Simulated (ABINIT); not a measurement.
# PbSe (Clausthalite): G0W0 in ABINIT against the wavefunction cutoff in GW, part 2 of 2

Wanted: the cheapest wavefunction cutoff in GW that holds the gap of PbSe (Clausthalite).

ABINIT 10.8.3; PBE and many-body steps on it, plane waves. Known limits of the many-body steps: not at the basis limit; model gap, bands may invert with spin-orbit coupling; exchange with frozen shells missing; screening runs away on this mesh; no spin-orbit coupling; coarse k mesh.

So far. Step 2 (Screening, 4×4×4 mesh, 145 bands, screening to 195.9 eV): Local fields lower ε∞ by 9 %. The value itself is an artefact of the mesh, where one narrow direct gap carries too much weight. Step 5 (19.5 Ha): The gap on the mesh goes from 0.30 eV to 0.72 eV, a correction of +0.42 eV.

## (6) Screening, 4×4×4 mesh, 145 bands, screening to 195.9 eV

This step: RPA screening on PBE, plane waves, norm-conserving pseudopotentials.

Contents of run.abi:

```
acell 3*1.0 Angstrom
rprim 
  -0.000000000000 3.060650000000 3.060650000000
  3.060650000000 0.000000000000 3.060650000000
  3.060650000000 3.060650000000 -0.000000000000
ntypat 2
znucl 82 34
natom 2
typat 1 2
xred 
  0.000000000000 0.000000000000 0.000000000000
  0.500000000000 0.500000000000 0.500000000000
pp_dirpath "pseudos"
pseudos "Pb.upf, Se.upf"
ecut 39
ngkpt 4 4 4
nshiftk 1
shiftk 0 0 0
kptopt 1
chksymbreak 0
istwfk *1
occopt 1
irdwfk 1
optdriver 3
nband 145
ecuteps 7.2
inclvkb 2
awtr 1
symchi 1
ecutwfn 29.2
indata_prefix "in"
outdata_prefix "out"
tmpdata_prefix "tmp"
```

Command:

```console
$ OMP_NUM_THREADS=1 mpirun -n 8 abinit run.abi > log
```

Log:

```text
.Version 10.8.3 of ABINIT. v10.8.2 released Aug 2026.

 Symmetries : space group Fm -3 m (#225); Bravais cF (face-center cubic)
[... echo of the input left out ...]
== DATASET  1 ==================================================================
-   mpi_nproc: 8, omp_nthreads: 1 (-1 if OMP is not activated)

--- !DatasetInfo
iteration_state: {dtset: 1, }
dimensions: {natom: 2, nkpt: 8, mband: 145, nsppol: 1, nspinor: 1, nspden: 1, mpw: 2936, }
cutoff_energies: {ecut:  29.2, pawecutdg:  -1.0, }
[...]
--------------------------------------------------------------------------------
[... chi0 elements left out ...]
 For q-point:  0.000010 0.000020 0.000030
  dielectric constant = 105.9945
  dielectric constant without local fields = 116.2472

  Average fulfillment of the sum rule on Im[epsilon] for q-point    1 :     86.47  [%]
[... wings left out ...]
  q-point number  2        q = ( 0.250000, 0.000000, 0.000000) [r.l.u.]
--------------------------------------------------------------------------------
[... chi0 elements left out ...]
  Average fulfillment of the sum rule on Im[epsilon] for q-point    2 :    110.19  [%]

 [... 6 further q-points ...]
```

Elapsed: 48 s, on 8 MPI ranks of Intel Xeon Platinum 8259CL at 2.50GHz (Skylake/Cascade Lake), shared host; peak memory 1.7 GiB.

This step gave:

* ε∞ with local fields, on this mesh, along the program's q direction: 106.0
* the same without local fields: 116.2
* plasma frequency: 26.86 eV
* plane waves in the screening matrix: 339

## (7) 29.2 Ha

This step: G0W0 on PBE, plane waves, norm-conserving pseudopotentials.

Changes to run.abi since step 6:

```diff
@@ -23,8 +23,17 @@
 irdwfk 1
-optdriver 3
+optdriver 4
 nband 145
+gwcalctyp 0
+ecutsigx 29.2
+symsigma 1
+nkptgw 2
+kptgw 
+  0.5000000000 0.0000000000 0.0000000000
+  0.0000000000 0.0000000000 0.0000000000
+bdgw 
+  13 18
+  13 18
 ecuteps 7.2
-inclvkb 2
-awtr 1
-symchi 1
+irdscr 1
+ppmodel 1
 ecutwfn 29.2
```

Log:

```text
.Version 10.8.3 of ABINIT. v10.8.2 released Aug 2026.

 Symmetries : space group Fm -3 m (#225); Bravais cF (face-center cubic)
[... echo of the input left out ...]
== DATASET  1 ==================================================================
-   mpi_nproc: 8, omp_nthreads: 1 (-1 if OMP is not activated)

--- !DatasetInfo
iteration_state: {dtset: 1, }
dimensions: {natom: 2, nkpt: 8, mband: 145, nsppol: 1, nspinor: 1, nspden: 1, mpw: 2936, }
cutoff_energies: {ecut:  29.2, pawecutdg:  -1.0, }
[...]
Band     E0 <VxcDFT>   SigX SigC(E0)      Z dSigC/dE  Sig(E)    E-E0       E
[...]
17   8.998 -11.271  -7.663  -4.175   0.786  -0.272 -11.717  -0.446   8.553
       18   8.998 -11.271  -7.663  -4.175   0.786  -0.272 -11.717  -0.446   8.553

== END DATASET(S) ==============================================================
================================================================================

 -outvars: echo values of variables after computation  --------
           etotal      0.0000000000E+00
            nband         145
             nkpt           8
          spgroup         225
 [... the other variables as echoed above ...]

 Calculation completed.
```

It took 20 s on 8 MPI ranks; peak memory 1.8 GiB; 2.6 min of CPU time.

This step gave:

```yaml
g0w0_gap_on_the_points_computed: 0.7250 eV
starting_gap_on_the_mesh: 0.2973 eV
k_of_the_valence_top: 0.5, 0, 0
k_of_the_conduction_bottom: 0.5, 0, 0
least_direct_g0w0_gap_on_the_computed_points: 0.7250 eV
```

Against the run before, the gap moves by +0.003 eV.

## (8) Screening, 4×4×4 mesh, 145 bands, screening to 195.9 eV

This step: RPA screening on PBE, plane waves, norm-conserving pseudopotentials.

Changes to run.abi since step 7:

```diff
@@ -23,18 +23,8 @@
 irdwfk 1
-optdriver 4
+optdriver 3
 nband 145
-gwcalctyp 0
-ecutsigx 29.2
-symsigma 1
-nkptgw 2
-kptgw 
-  0.5000000000 0.0000000000 0.0000000000
-  0.0000000000 0.0000000000 0.0000000000
-bdgw 
-  13 18
-  13 18
 ecuteps 7.2
-irdscr 1
-ppmodel 1
-ecutwfn 29.2
+inclvkb 2
+awtr 1
+symchi 1
 indata_prefix "in"
```

Log:

```text
.Version 10.8.3 of ABINIT. v10.8.2 released Aug 2026.

 Symmetries : space group Fm -3 m (#225); Bravais cF (face-center cubic)
[... echo of the input left out ...]
== DATASET  1 ==================================================================
-   mpi_nproc: 8, omp_nthreads: 1 (-1 if OMP is not activated)

--- !DatasetInfo
iteration_state: {dtset: 1, }
dimensions: {natom: 2, nkpt: 8, mband: 145, nsppol: 1, nspinor: 1, nspden: 1, mpw: 4573, }
cutoff_energies: {ecut:  39.0, pawecutdg:  -1.0, }
[...]
--------------------------------------------------------------------------------
[... chi0 elements left out ...]
 For q-point:  0.000010 0.000020 0.000030
  dielectric constant = 106.2329
  dielectric constant without local fields = 116.5129

  Average fulfillment of the sum rule on Im[epsilon] for q-point    1 :     86.50  [%]
[... wings left out ...]
  q-point number  2        q = ( 0.250000, 0.000000, 0.000000) [r.l.u.]
--------------------------------------------------------------------------------
[... chi0 elements left out ...]
  Average fulfillment of the sum rule on Im[epsilon] for q-point    2 :    110.20  [%]

 [... 6 further q-points ...]
```

Elapsed: 79 s, on 8 MPI ranks; peak memory 2.5 GiB; 11 min of CPU time.

Numbers from this step:

| Item | Value |
| --- | --- |
| ε∞ with local fields, on this mesh, along the program's q direction | 106.2 |
| the same without local fields | 116.5 |
| plasma frequency | 26.86 eV |
| plane waves in the screening matrix | 339 |

## (9) 39 Ha

This step: G0W0 on PBE, plane waves, norm-conserving pseudopotentials.

Changes to run.abi since step 8:

```diff
@@ -23,8 +23,17 @@
 irdwfk 1
-optdriver 3
+optdriver 4
 nband 145
+gwcalctyp 0
+ecutsigx 39
+symsigma 1
+nkptgw 2
+kptgw 
+  0.5000000000 0.0000000000 0.0000000000
+  0.0000000000 0.0000000000 0.0000000000
+bdgw 
+  13 18
+  13 18
 ecuteps 7.2
-inclvkb 2
-awtr 1
-symchi 1
+irdscr 1
+ppmodel 1
 indata_prefix "in"
```

Log:

```text
.Version 10.8.3 of ABINIT. v10.8.2 released Aug 2026.

 Symmetries : space group Fm -3 m (#225); Bravais cF (face-center cubic)
[... echo of the input left out ...]
== DATASET  1 ==================================================================
-   mpi_nproc: 8, omp_nthreads: 1 (-1 if OMP is not activated)

--- !DatasetInfo
iteration_state: {dtset: 1, }
dimensions: {natom: 2, nkpt: 8, mband: 145, nsppol: 1, nspinor: 1, nspden: 1, mpw: 4573, }
cutoff_energies: {ecut:  39.0, pawecutdg:  -1.0, }
[...]
Band     E0 <VxcDFT>   SigX SigC(E0)      Z dSigC/dE  Sig(E)    E-E0       E
[...]
17   8.998 -11.271  -7.663  -4.176   0.785  -0.273 -11.717  -0.446   8.553
       18   8.998 -11.271  -7.663  -4.176   0.785  -0.273 -11.717  -0.446   8.553

== END DATASET(S) ==============================================================
================================================================================

 -outvars: echo values of variables after computation  --------
           etotal      0.0000000000E+00
            nband         145
             nkpt           8
          spgroup         225
 [... the other variables as echoed above ...]

 Calculation completed.
```

The job ended after 21 s (8 MPI ranks; peak memory 2.4 GiB).

This step gave:

```yaml
g0w0_gap_on_the_points_computed: 0.7230 eV
starting_gap_on_the_mesh: 0.2973 eV
k_of_the_valence_top: 0.5, 0, 0
k_of_the_conduction_bottom: 0.5, 0, 0
least_direct_g0w0_gap_on_the_computed_points: 0.7230 eV
```

Against the run before, the gap moves by −0.002 eV.

## (10) Side by side

Times are wall times on 8 MPI ranks of Intel Xeon Platinum 8259CL at 2.50GHz (Skylake/Cascade Lake), shared host, good to a factor of about two. A run's time includes the screening step that it read.

```
    run   mesh  bands  screening cutoff (eV)  DFT gap (eV)  gap on the mesh (eV)  direct (eV)  ε∞ used     time
11.7 Ha  4×4×4    145                  195.9         0.297                 0.661        0.661   104.24     55 s
19.5 Ha  4×4×4    145                  195.9         0.297                 0.722        0.722   103.59     60 s
29.2 Ha  4×4×4    145                  195.9         0.297                 0.725        0.725   105.99     68 s
  39 Ha  4×4×4    145                  195.9         0.297                 0.723        0.723   106.23  1.7 min
```

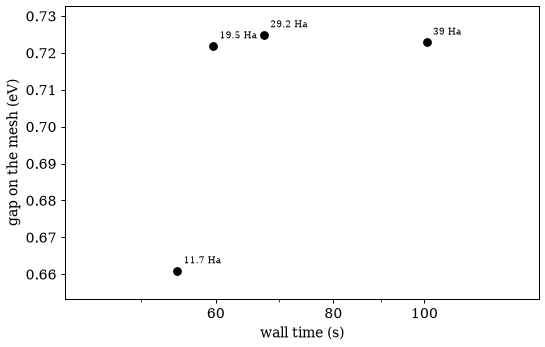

Result against wall time.

## (11) What came out

- 11.7 Ha: 0.661 eV
- 19.5 Ha: 0.722 eV
- 29.2 Ha: 0.725 eV
- 39 Ha: 0.723 eV
- known limits: not at the basis limit; model gap, bands may invert with spin-orbit coupling; exchange with frozen shells missing; screening runs away on this mesh; no spin-orbit coupling; coarse k mesh

In words: The setting moved: wavefunction cutoff in GW. From 11.7 Ha to 39 Ha the gap moves by +0.06 eV. It holds to 0.03 eV from 19.5 Ha on. Bands and screening cutoff are coupled, so a series along one setting does not show full convergence. The exchange cutoff follows the wavefunction cutoff here. Bands and cutoff are finite, so the gap is not at the basis limit. The miss can reach some tenths of an eV and take either sign; the mesh is an error of its own. In the G0W0 runs levels were corrected at 2 k points alone, so a gap called «on the mesh» is the least over those, and an edge elsewhere would be missed. The 4×4×4 mesh is coarse for this cell, which bears on the long-range parts of exchange and screening. Where an edge is built on 6p states of lead, bismuth or thallium, scalar-relativistic gaps usually stand too wide, by a few tenths to over one eV. With atoms this heavy and so narrow a gap, spin-orbit coupling can invert the bands. These scalar-relativistic gaps are then model values, not to be set against experiment, and a spin-orbit change taken from DFT can't simply be added. The norm-conserving file of at least one element keeps a d shell over frozen s and p shells of the same row. Exchange with those shells is missing from the self-energy, an error of 0.3 to 0.9 eV in cases checked, whose sign depends on which edge lies on those atoms. For the PBE start: On this mesh the RPA ε∞ passes 90, more than nearly any semiconductor shows; a coarse mesh does this where one point with a narrow direct gap carries much weight. The screening is then too strong, and the G0W0 gap should not be taken as the material's.

[Paths, hosts, dates, memory and timing lines, banners, echoed tables and standing remarks are left out of the program output.]

[Logs are printed without paths, hosts, clocks, repeated set-up lines and the standing remarks that a program may print on its own settings, such as how far it seeks lower states.]

[Runs of the session that timed out or met a known fault of the program may be left out.]

[Hosts, paths, dates, database ids (printed as entryN), source tags and the programs' standing remarks are cut or masked in the printed files.]

[G0W0 gaps are taken among the corrected bands and points alone; a level outside them can change the order at an edge.]

[Where the unnamed code stands beside ABINIT at settings called matched, ABINIT's density can come from a denser mesh and the files from another edition; pairs whose starting gaps differed by over 0.03 eV were left out, so agreement reads better than it is.]
